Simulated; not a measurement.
# TiGe2Se3: from a guess to a relaxed structure, part 2 of 3

The task: take a trial cell of TiGe2Se3 to zero force and stress.

DFT PBE, scalar-relativistic, plane waves, PAW. The steps go on from the part before.

### Step 3. Coarse relaxation

input.yaml reads:

```yaml
crystal:
  lattice:
    - [4.47257993, 0.0, 0.0]
    - [-2.23628996, 3.87336784, 0.0]
    - [0.0, 0.0, 8.78553545]
  atoms:
    - { symbol: Ti, position: [0.66666667, 0.33333333, 0.0], spin: 1.0 }
    - { symbol: Ge, position: [0.33333333, 0.66666667, 0.247815] }
    - { symbol: Ge, position: [0.33333333, 0.66666667, 0.752185] }
    - { symbol: Se, position: [0.66666667, 0.33333333, 0.5] }
    - { symbol: Se, position: [0.0, 0.0, 0.0] }
    - { symbol: Se, position: [0.0, 0.0, 0.5] }
basis:
  ecutwfc: 420
kpoints:
  mp_grid: { grid: [6, 6, 2] }
hamiltonian:
  xc: pbe
scf:
  occupations: { method: gaussian, width: 0.1 }
  lower_state_search: "off"
output:
  forces: true
  stress: true
  eigenvalues: true
  populations: true
magnetization:
  spin_polarized: true
relax:
  adjacent_minimum: "off"
  f_tol: 0.04
  max_steps: 70
  cell: { stress_tol: 0.4 }
```

The run is started by

```
dft run input.yaml --threads 1 --pin off --max-ram 2560MiB --backend cpu --events-out ev --progress --plain --runs-dir out
```

The program printed:

```text
Warning: RAYON_NUM_THREADS=1 ignored (pool sized by the plan → 1); use --threads N
Engine: dft, aarch64-unknown-linux-gnu
Pseudopotentials: kind: paw
Pseudopotential: Ti, paw, valence charge 12, recommended cutoff 420 eV (normal), Ti.paw
Pseudopotential: Ge, paw, valence charge 14, recommended cutoff 420 eV (normal), Ge.paw
Pseudopotential: Se, paw, valence charge 16, recommended cutoff 420 eV (normal), Se.paw
Functional definition: PBE
  parameter kappa = 0.804
  parameter beta = 0.06672455060314922
  exchange = pbe_x(kappa = kappa, mu = beta*pi^2/3)
  correlation = pbe_c(beta = beta)
Crystal: 6 atoms, lattice volume = 152.200 Å³
Basis set: ecut = 420 eV, 2999 PW (Γ), exchange–correlation on 60×60×120 points (8 copies of the dense FFT grid, shifted against one another)
Bands: 54, of which v1, the nominal top of the filled ones, is band 44 counted from 1 (43 counted from 0)
Symmetry: 12 space group operations
Space group: P-6m2 (ITA 187), of the structure as read, at distance tolerance 5.3e-5 Å
Magnetic group: BNS 187.209 (UNI 1439), of the structure as read, at distance tolerance 5.3e-5 Å
k-points: 14 of 72 (time reversal used)
Non-local potential: Ti, projectors of the file, l = 0: 3, l = 1: 2, l = 2: 3, l = 3: 1
Non-local potential: Ge, projectors of the file, l = 0: 2, l = 1: 2, l = 2: 3, l = 3: 1
Non-local potential: Se, projectors of the file, l = 0: 2, l = 1: 2, l = 2: 3, l = 3: 1
PAW form: soft (Blöchl's): semilocal exchange-correlation on the pseudo side does not see the compensation charge
PAW one-centre angular grid: Ti, 590 points (default); XC on 64 Gauss nodes
PAW one-centre angular grid: Ge, 590 points (default); XC on 64 Gauss nodes
PAW one-centre angular grid: Se, 590 points (default); XC on 64 Gauss nodes
Initial density: superposition of atomic densities (chi_scale 0.1, normalization cell, long waves kept (reshape's long-wave potential 0.41 eV rms))
Starting moments: Σ|m| = 1 μB on 1 of 6 sites
Initial wavefunctions: pseudopotential atomic-orbital guess
Functional: x = pbe(κ = 0.804, μ = 0.2195149727645171), c = pbe(β = 0.06672455060314922)
SCF iter   1: F=—  HF=-27508.340273 eV  |F-HF|=—  |Δ(HF+E_count)|=         —  Δρ=1.31e-1 (↑1.24e-1 ↓1.31e-1)  dr2=3.38e2  dr2_m=2.83e-2  M=0.834 μB ∫|m|=0.987 μB  β_m=0.30  ethr=3.10e-3  ⟨swp⟩=6.3  Hψ=5463  notcnv=0
preconditioner: auto → Kerker (q_TF=auto, 2.490 Å⁻¹)  [metal: Δε(μ)=0.033 eV  Ē_g=7.218 eV  σ=0.100 eV  W_gap=0.18  n_scr=36 (ndim 8)  ℏωp=16.5 eV  f_vac=0.000  D(μ)=2.94/eV (n_scr^D=22)]
spin=Collinear: Kerker preconditioning applied to the charge; magnetization (m = ρ↑ − ρ↓) channel mixes plain (no charge-response kernel on spin).
SCF iter   2: F=—  HF=-27500.060484 eV  |F-HF|=—  |Δ(HF+E_count)|=    8.28e0  Δρ=7.47e-2 (↑7.47e-2 ↓3.92e-2)  dr2=2.49e1  dr2_m=4.91e-1  M=0.102 μB ∫|m|=0.169 μB  β_m=0.30  ethr=3.10e-3  ⟨swp⟩=4.0  Hψ=3438  notcnv=0  defer=96
SCF iter   3: F=—  HF=-27496.142929 eV  |F-HF|=—  |Δ(HF+E_count)|=    3.92e0  Δρ=4.32e-2 (↑4.32e-2 ↓2.37e-2)  dr2=8.69e0  dr2_m=1.53e-1  M=0.362 μB ∫|m|=0.413 μB  β_m=0.30  ethr=3.10e-3  ⟨swp⟩=3.6  Hψ=3360  notcnv=0  defer=70
SCF iter   4: F=—  HF=-27514.184600 eV  |F-HF|=—  |Δ(HF+E_count)|=    1.80e1  Δρ=1.81e-1 (↑1.73e-1 ↓1.81e-1)  dr2=4.08e2  dr2_m=2.41e-2  M=0.447 μB ∫|m|=0.458 μB  β_m=0.30  ethr=3.10e-3  ⟨swp⟩=4.0  Hψ=4434  notcnv=0  defer=61
SCF iter   5: F=—  HF=-27495.351431 eV  |F-HF|=—  |Δ(HF+E_count)|=    1.88e1  Δρ=3.49e-2 (↑3.49e-2 ↓2.28e-2)  dr2=8.85e0  dr2_m=5.70e-2  M=0.197 μB ∫|m|=0.236 μB  β_m=0.30  ethr=3.10e-3  ⟨swp⟩=4.3  Hψ=3764  notcnv=0  defer=89
SCF iter   6: F=—  HF=-27494.340902 eV  |F-HF|=—  |Δ(HF+E_count)|=    1.01e0  Δρ=5.25e-3 (↑5.25e-3 ↓4.33e-3)  dr2=1.46e-1  dr2_m=3.50e-3  M=0.509 μB ∫|m|=0.540 μB  β_m=1.00  ethr=3.10e-3  ⟨swp⟩=3.1  Hψ=3099  notcnv=0  defer=83
SCF iter   7: F=—  HF=-27494.391299 eV  |F-HF|=—  |Δ(HF+E_count)|=   5.04e-2  Δρ=8.09e-3 (↑7.40e-3 ↓8.09e-3)  dr2=6.52e-1  dr2_m=1.24e-3  M=0.664 μB ∫|m|=0.711 μB  β_m=1.00  ethr=1.65e-4  ⟨swp⟩=2.2  Hψ=2467  notcnv=0  defer=82
SCF iter   8: F=—  HF=-27494.368837 eV  |F-HF|=—  |Δ(HF+E_count)|=   2.25e-2  Δρ=9.58e-3 (↑9.58e-3 ↓2.31e-3)  dr2=5.22e-1  dr2_m=2.23e-2  M=0.847 μB ∫|m|=0.933 μB  β_m=1.00  ethr=1.65e-4  ⟨swp⟩=3.3  Hψ=3030  notcnv=0  defer=82
SCF iter   9: F=—  HF=-27494.353565 eV  |F-HF|=—  |Δ(HF+E_count)|=   1.53e-2  Δρ=2.78e-3 (↑1.64e-3 ↓2.78e-3)  dr2=3.49e-2  dr2_m=1.58e-3  M=0.993 μB ∫|m|=1.091 μB  β_m=1.00  ethr=1.65e-4  ⟨swp⟩=2.5  Hψ=2452  notcnv=0  defer=81
SCF iter  10: F=—  HF=-27494.357660 eV  |F-HF|=—  |Δ(HF+E_count)|=   4.09e-3  Δρ=3.40e-3 (↑3.40e-3 ↓9.41e-4)  dr2=3.06e-2  dr2_m=5.91e-3  M=1.108 μB ∫|m|=1.237 μB  β_m=1.00  ethr=3.97e-5  ⟨swp⟩=2.5  Hψ=2957  notcnv=0  defer=79
SCF iter  11: F=—  HF=-27494.359822 eV  |F-HF|=—  |Δ(HF+E_count)|=   2.16e-3  Δρ=2.05e-3 (↑2.05e-3 ↓5.65e-4)  dr2=1.09e-2  dr2_m=1.85e-3  M=1.173 μB ∫|m|=1.330 μB  β_m=1.00  ethr=3.47e-5  ⟨swp⟩=1.5  Hψ=1494  notcnv=0  defer=79
SCF iter  12: F=—  HF=-27494.362974 eV  |F-HF|=—  |Δ(HF+E_count)|=   3.15e-3  Δρ=1.06e-3 (↑7.67e-4 ↓1.06e-3)  dr2=1.16e-2  dr2_m=1.02e-4  M=1.210 μB ∫|m|=1.379 μB  β_m=0.30  ethr=1.24e-5  ⟨swp⟩=2.4  Hψ=2766  notcnv=0  defer=79
Mixer restart at iter 12: flushing history
spin-set hold released at iteration 12 (site moments contracting): the magnetisation degrees of freedom join the quasi-Newton model from the next iteration; the mixer history was flushed
SCF iter  13: F=—  HF=-27494.365261 eV  |F-HF|=—  |Δ(HF+E_count)|=   2.29e-3  Δρ=1.48e-3 (↑1.48e-3 ↓4.39e-4)  dr2=4.32e-3  dr2_m=1.22e-3  M=1.232 μB ∫|m|=1.412 μB  β_m=0.39  ethr=1.24e-5  ⟨swp⟩=2.1  Hψ=1676  notcnv=0  defer=79
SCF iter  14: F=—  HF=-27494.367268 eV  |F-HF|=—  |Δ(HF+E_count)|=   2.01e-3  Δρ=9.22e-4 (↑4.78e-4 ↓9.22e-4)  dr2=9.65e-4  dr2_m=6.59e-4  M=1.247 μB ∫|m|=1.431 μB  β_m=0.18  ethr=4.91e-6  ⟨swp⟩=2.0  Hψ=1866  notcnv=0  defer=79
SCF iter  15: F=—  HF=-27494.368684 eV  |F-HF|=—  |Δ(HF+E_count)|=   1.42e-3  Δρ=7.85e-4 (↑7.85e-4 ↓7.83e-4)  dr2=4.46e-5  dr2_m=8.52e-4  M=1.273 μB ∫|m|=1.465 μB  β_m=0.20  ethr=1.10e-6  ⟨swp⟩=2.0  Hψ=1623  notcnv=0  defer=79
SCF iter  16: F=—  HF=-27494.369916 eV  |F-HF|=—  |Δ(HF+E_count)|=   1.23e-3  Δρ=5.95e-4 (↑5.95e-4 ↓5.92e-4)  dr2=2.87e-5  dr2_m=4.88e-4  M=1.312 μB ∫|m|=1.516 μB  β_m=0.36  ethr=5.06e-8  ⟨swp⟩=2.7  Hψ=2837  notcnv=0  defer=79
SCF iter  17: F=—  HF=-27494.371352 eV  |F-HF|=—  |Δ(HF+E_count)|=   1.44e-3  Δρ=1.95e-4 (↑1.80e-4 ↓1.95e-4)  dr2=2.06e-5  dr2_m=4.71e-5  M=1.402 μB ∫|m|=1.630 μB  β_m=0.73  ethr=3.26e-8  ⟨swp⟩=3.4  Hψ=3084  notcnv=0  defer=79
SCF iter  18: F=—  HF=-27494.371486 eV  |F-HF|=—  |Δ(HF+E_count)|=   1.33e-4  Δρ=7.44e-5 (↑5.59e-5 ↓7.44e-5)  dr2=1.67e-5  dr2_m=4.45e-6  M=1.438 μB ∫|m|=1.673 μB  β_m=0.86  ethr=2.35e-8  ⟨swp⟩=3.0  Hψ=2924  notcnv=0  defer=79
SCF iter  19: F=—  HF=-27494.371523 eV  |F-HF|=—  |Δ(HF+E_count)|=   3.67e-5  Δρ=2.77e-5 (↑2.77e-5 ↓2.38e-5)  dr2=1.85e-6  dr2_m=7.20e-7  M=1.458 μB ∫|m|=1.696 μB  β_m=0.92  ethr=1.89e-8  ⟨swp⟩=2.4  Hψ=2498  notcnv=0  defer=79
SCF iter  20: F=—  HF=-27494.371526 eV  |F-HF|=—  |Δ(HF+E_count)|=   3.27e-6  Δρ=9.42e-6 (↑9.42e-6 ↓8.10e-6)  dr2=4.46e-7  dr2_m=6.54e-8  M=1.467 μB ∫|m|=1.706 μB  β_m=0.88  ethr=2.10e-9  ⟨swp⟩=2.9  Hψ=2814  notcnv=0  defer=79
SCF iter  21: F=—  HF=-27494.371526 eV  |F-HF|=—  |Δ(HF+E_count)|=   2.91e-8  Δρ=1.19e-5 (↑1.19e-5 ↓3.94e-6)  dr2=4.47e-7  dr2_m=6.91e-8  M=1.468 μB ∫|m|=1.707 μB  β_m=0.89  ethr=5.07e-10  ⟨swp⟩=2.1  Hψ=2655  notcnv=0  defer=79
iter 22 did not close the SCF: its close was put off for a magnetic moment that had not settled (scf_convergence_deferred on its scf_iter line)
SCF iter  22: F=-27494.371526 eV  HF=-27494.371526 eV  |F-HF|=4.77e-8  |Δ(HF+E_count)|=   8.52e-8  Δρ=3.86e-6 (↑3.86e-6 ↓1.61e-6)  dr2=6.61e-8  dr2_m=5.72e-9  M=1.467 μB ∫|m|=1.706 μB  β_m=0.95  ethr=1.14e-10  ⟨swp⟩=8.6  Hψ=6985  notcnv=0
iter 23 did not close the SCF: its close was put off for a magnetic moment that had not settled (scf_convergence_deferred on its scf_iter line)
SCF iter  23: F=-27494.371526 eV  HF=-27494.371526 eV  |F-HF|=1.83e-8  |Δ(HF+E_count)|=   1.23e-8  Δρ=2.66e-6 (↑2.66e-6 ↓5.67e-7)  dr2=2.25e-8  dr2_m=2.87e-9  M=1.466 μB ∫|m|=1.705 μB  β_m=0.94  ethr=7.51e-11  ⟨swp⟩=2.1  Hψ=4281  notcnv=0
SCF iter  24: F=-27494.371526 eV  HF=-27494.371526 eV  |F-HF|=1.59e-9  |Δ(HF+E_count)|=   1.52e-9  Δρ=5.82e-7 (↑5.82e-7 ↓3.99e-7)  dr2=1.59e-9  dr2_m=2.23e-10  M=1.466 μB ∫|m|=1.705 μB  ethr=2.55e-11  ⟨swp⟩=1.1  Hψ=4358  notcnv=0
SCF 1 converged in 24 iterations: F = -27494.371526 eV  dr2 = 1.59e-9
relax step   1: F+E_penalty+E_count = -27494.37152594 eV  Δ(F+E_penalty+E_count) = +0.000e0 eV  max|allowed force component| = 6.286e-2 eV/Å  Δτ_max = 0.0000 Å  P = -4.109 GPa  Ω = 152.200 Å³  (24 SCF iters, dr2 threshold 1.00e-7 eV, accepted)
[... from here on, the SCF cycles and remarks between the steps are left out ...]
relax step   2: F+E_penalty+E_count = -27494.70859739 eV  Δ(F+E_penalty+E_count) = -3.371e-1 eV  max|allowed force component| = 2.762e-2 eV/Å  Δτ_max = 0.0119 Å  P = -2.421 GPa  Ω = 142.150 Å³  energy of the carried Pulay correction = +8.695e-4 eV  (12 SCF iters, dr2 threshold 6.00e-7 eV, accepted)
relax step   3: F+E_penalty+E_count = -27495.00937026 eV  Δ(F+E_penalty+E_count) = -3.008e-1 eV  max|allowed force component| = 2.980e-2 eV/Å  Δτ_max = 0.0016 Å  P = -1.480 GPa  Ω = 135.040 Å³  energy of the carried Pulay correction = +1.522e-3 eV  (13 SCF iters, dr2 threshold 6.00e-7 eV, accepted)
relax step   4: F+E_penalty+E_count = -27495.27140784 eV  Δ(F+E_penalty+E_count) = -2.620e-1 eV  max|allowed force component| = 9.184e-2 eV/Å  Δτ_max = 0.0162 Å  P = -0.883 GPa  Ω = 129.114 Å³  energy of the carried Pulay correction = +2.090e-3 eV  (11 SCF iters, dr2 threshold 6.00e-7 eV, accepted)
relax step   5: F+E_penalty+E_count = -27495.43399279 eV  Δ(F+E_penalty+E_count) = -1.626e-1 eV  max|allowed force component| = 1.834e-1 eV/Å  Δτ_max = 0.0566 Å  P = +0.579 GPa  Ω = 123.364 Å³  energy of the carried Pulay correction = +2.666e-3 eV  (14 SCF iters, dr2 threshold 6.00e-7 eV, accepted)
relax step   6: F+E_penalty+E_count = -27495.47654357 eV  Δ(F+E_penalty+E_count) = -4.255e-2 eV  max|allowed force component| = 1.615e-1 eV/Å  Δτ_max = 0.1990 Å  P = +2.721 GPa  Ω = 118.419 Å³  energy of the carried Pulay correction = +3.180e-3 eV  (11 SCF iters, dr2 threshold 6.00e-7 eV, accepted)
relax step   7: F+E_penalty+E_count = -27495.51261558 eV  Δ(F+E_penalty+E_count) = -3.607e-2 eV  max|allowed force component| = 1.012e-1 eV/Å  Δτ_max = 0.0956 Å  P = +0.474 GPa  Ω = 122.224 Å³  energy of the carried Pulay correction = +2.783e-3 eV  (11 SCF iters, dr2 threshold 6.00e-7 eV, accepted)
relax step   8: F+E_penalty+E_count = -27495.51934384 eV  Δ(F+E_penalty+E_count) = -6.728e-3 eV  max|allowed force component| = 3.717e-2 eV/Å  Δτ_max = 0.0460 Å  P = -0.156 GPa  Ω = 123.421 Å³  energy of the carried Pulay correction = +2.660e-3 eV  (10 SCF iters, dr2 threshold 6.00e-7 eV, accepted)
relax step   9: F+E_penalty+E_count = -27495.51732911 eV  Δ(F+E_penalty+E_count) = +2.015e-3 eV  max|allowed force component| = 3.719e-2 eV/Å  Δτ_max = 0.0000 Å  P = -0.157 GPa  Ω = 123.421 Å³  stress off target by 2.02e-1 GPa  SCF on the basis re-selected at this cell (its energy is not comparable with the rows above)  (6 SCF iters)
basis re-selected at this cell: Δ(F+E_penalty+E_count) = +2.015e-3 eV, ΔP = -0.001 GPa vs the last step (what re-selecting the basis moved, of the pressure what is left beyond the Pulay correction that the steps carried, after the strain that the cell walked since its last selection, with what the two solves' SCF thresholds leave and, on support functions, any second-order correction that the steps lacked; it is no measure of the basis error at this ecutwfc). The dense FFT grid was sized anew with the basis: this SCF ran on 32×32×48 points, the steps before it on 30×30×60, so part of this shift can come from that change (see relax.cell in the input reference). This SCF's stress stands 2.02e-1 GPa from its target on what of the cell is left free (relax.cell.stress_tol is 4.00e-1 GPa) and its largest allowed force component is 3.72e-2 eV/Å (relax.f_tol is 4.00e-2 eV/Å): within both
SCF converged after 6 iterations
Magnetization: 1.8058 μB (44.9029 up, 43.0971 down)
Absolute magnetization: 1.9730 μB (∫|ρ↑−ρ↓|, with the PAW one-centre terms)
Spin contamination: 0.0829 ħ² per cell (⟨S²⟩ above its minimum at these occupations)
Per-site moments (μB) at R_I (Å): [(0.9854541710838906, 1.0902493710416858), (0.14362598189507558, 1.2571113434159504), (0.14362598189507544, 1.2571113434159504), (-0.015215977126369552, 1.0902493710416858), (-0.02295321605426398, 1.0902493710416858), (0.02319299124736237, 1.0902493710416858)]
Free energy (F): -27495.517329 eV
Harris-Foulkes:  -27495.517329 eV  (|F-HF|=3.28e-9)
Internal energy: -27495.499391 eV  (E = F + TS)
E sigma→0 (E₀):  -27495.508360 eV
Entropy (-TS):   -0.017938 eV (-2.990 meV/atom)
Fermi energy:    10.708097 eV
--- Per-component energies (eV) ---
  E_band       = -1483.935192
  E_kinetic    = 843.191824
  E_local      = -11843.122845  (includes V_loc(G=0)·N_el)
  E_nonlocal   = -944.681873
  E_hartree    = 5566.202156
  E_xc         = -559.251882
  E_vxc        = -542.822397  (∫ρ·V_xc dr)
  E_paw        = -10815.174504  (= ΣΔE_a)
  E_vpaw       = -128.908220  (= ΣTr[D̂ρ^β])
  E_aug_tail   = -0.001040  (compensation charges beyond the density's cutoff)
  E_ewald      = -9742.661228
  E_smearing   = -0.017938  (= −TS)
  E_closure    = 0.000000  (closes the sum)
  Σ components = -27495.517329   (vs F -27495.517329, Δ=0.00e0)
--- Forces (eV/Å), atoms counted from 1 ---
  atom   1  Ti    -0.00000000    -0.00000000     0.00000000
  atom   2  Ge    -0.00000000    -0.00000000    -0.03719182
  atom   3  Ge    -0.00000000    -0.00000000     0.03719182
  atom   4  Se    -0.00000000    -0.00000000     0.00000000
  atom   5  Se    -0.00000000    -0.00000000     0.00000000
  atom   6  Se     0.00000000     0.00000000    -0.00000000
  max |Σ_I F_I| component: 2.78e-16 eV/Å
--- Stress (GPa, compression-positive) ---
       -0.201521      -0.000000      -0.000000
       -0.000000      -0.201521       0.000000
       -0.000000       0.000000      -0.069004
  P = ⅓ Tr σ = -0.1573 GPa (-1.573 kbar)
--- Band table (eV; the first three rows and the last of 28) ---
  k-point 0 ↑: bands = ["-46.8832", "-38.0781", "-38.0781", "-37.9933", "-37.9933", "-37.9672", "-37.5176", "-37.5176", "-37.4648", "-37.4648", "-37.4592", "-37.4573", "-37.4573", "-37.3324", "-37.3324", "-37.2725", "-23.2264", "-23.1311", "-23.1311", "-13.9610", "-13.9524", "-13.9524", "-13.9486", "-13.9486", "-13.9484", "-13.9484", "-13.9357", "-13.9357", "-13.9183", "-4.8231", "-3.1297", "0.1643", "2.1567", "3.2324", "5.8075", "5.8075", "6.3368", "6.3368", "8.1457", "8.8907", "9.0983", "9.0983", "9.2546", "10.2060", "10.2060", "10.8399", "10.9734", "11.8020", "11.8020", "12.2845", "12.2845", "13.6732", "13.6732", "15.3087"]
[... 3 lines left out ...]
--- Relaxed structure (8 steps of the walk, 8 accepted, 1 SCFs on fresh bases) ---
  F+E_penalty+E_count = -27495.51732911 eV   max|allowed force component| = 3.719e-2 eV/Å   (the final SCF, on the basis selected at the relaxed cell)
  cell:  # Å, volume = 123.4211 Å³
    - [4.577860129852637, -2.9547025870933782e-9, 1.6751944085521672e-17]
    - [-2.288930062367471, 3.964543168901664, -8.375972033397148e-18]
    - [3.29060186559172e-17, -8.345317448957604e-33, 6.800386054215125]
  atoms:
    - { symbol: Ti, position: [0.6666666666666666, 0.33333333333333337, 6.910827689983112e-19] }
    - { symbol: Ge, position: [0.3333333333333333, 0.6666666666666667, 0.22407129730644898] }
    - { symbol: Ge, position: [0.3333333333333333, 0.6666666666666667, 0.775928702693551] }
    - { symbol: Se, position: [0.6666666666666666, 0.33333333333333337, 0.49999999999999994] }
    - { symbol: Se, position: [-3.8357179120003433e-33, -6.463906970157657e-34, 6.910827689983113e-19] }
    - { symbol: Se, position: [2.311115933264683e-33, 1.2762072697855509e-33, 0.49999999999999994] }
--- Löwdin populations: 6 sites ---
  site symbol       q [e]    m [muB]
     0     Ti     11.3548     1.3248
     1     Ge     14.1492     0.2386
     2     Ge     14.1492     0.2386
     3     Se     15.9011    -0.0319
     4     Se     16.0916    -0.0556
     5     Se     16.0210     0.0334
  spilling = 0.003786 (of n_electrons = 88.000000)
```

It took 4.8 min on 1 thread of Arm Neoverse V2, shared host; peak memory 0.55 GiB.

Relaxation path:

| step | E - E(step 1) (eV/cell) | largest force component (eV/Å) | pressure (GPa) | volume (Å³) |
| --- | --- | --- | --- | --- |
| 1 | 0.0000 | 0.0629 | -4.11 | 152.20 |
| 2 | -0.3371 | 0.0276 | -2.42 | 142.15 |
| 3 | -0.6378 | 0.0298 | -1.48 | 135.04 |
| 4 | -0.8999 | 0.0918 | -0.88 | 129.11 |
| 5 | -1.0625 | 0.1834 | 0.58 | 123.36 |
| 6 | -1.1050 | 0.1615 | 2.72 | 118.42 |
| 7 | -1.1411 | 0.1012 | 0.47 | 122.22 |
| 8 | -1.1478 | 0.0372 | -0.16 | 123.42 |
| 9 | -1.1458 | 0.0372 | -0.16 | 123.42 |

Step 1 is the start. Step 9 repeats the geometry before it on a plane-wave basis chosen anew for that cell, so its energy need not be comparable with the rows above.

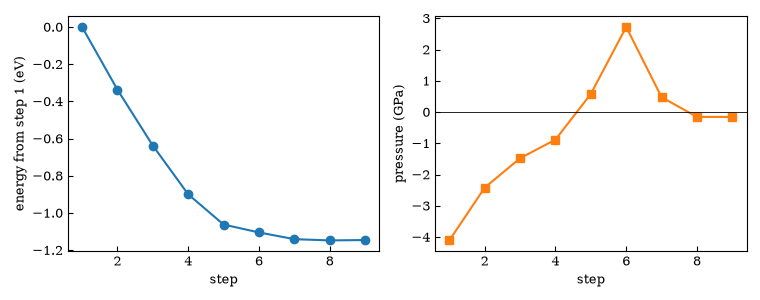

Energy and pressure along the relaxation.

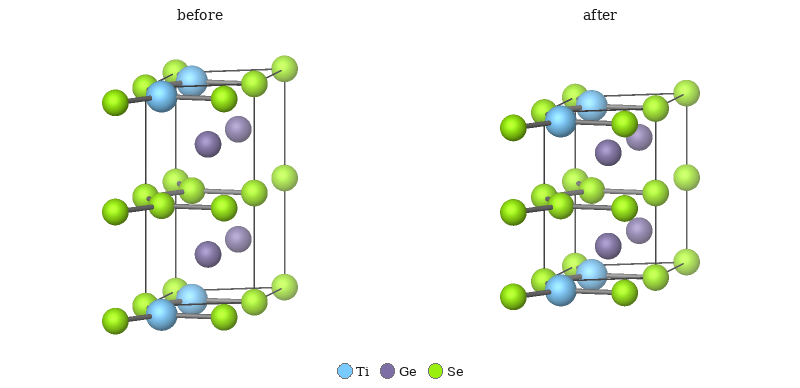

The structure before (left) and after (right) the relaxation, drawn at the same scale.

|  | before | after | change |
| --- | --- | --- | --- |
| a (Å) | 4.473 | 4.578 | +2.4 % |
| b (Å) | 4.473 | 4.578 | +2.4 % |
| c (Å) | 8.786 | 6.800 | -22.6 % |
| volume (Å³/atom) | 25.37 | 20.57 | -18.9 % |
| shortest distance (Å) | 2.582 | 2.643 | +2.4 % |
| space group (0.01 Å) | P-6m2 | P-6m2 | same |

Forces and stress were held to the start's 12 operations: a distortion of lower symmetry was not tested.

Per atom:

```csv
atom,moment in the atom's sphere (μB),Löwdin electrons
Ti1,0.99,11.35
Ge2,0.14,14.15
Ge3,0.14,14.15
Se4,-0.02,15.90
Se5,-0.02,16.09
Se6,0.02,16.02
```

The Löwdin counts miss 0.33 of the 88 electrons, which the atomic orbitals do not span, so they are no charges.

[end of part 2 of 3]
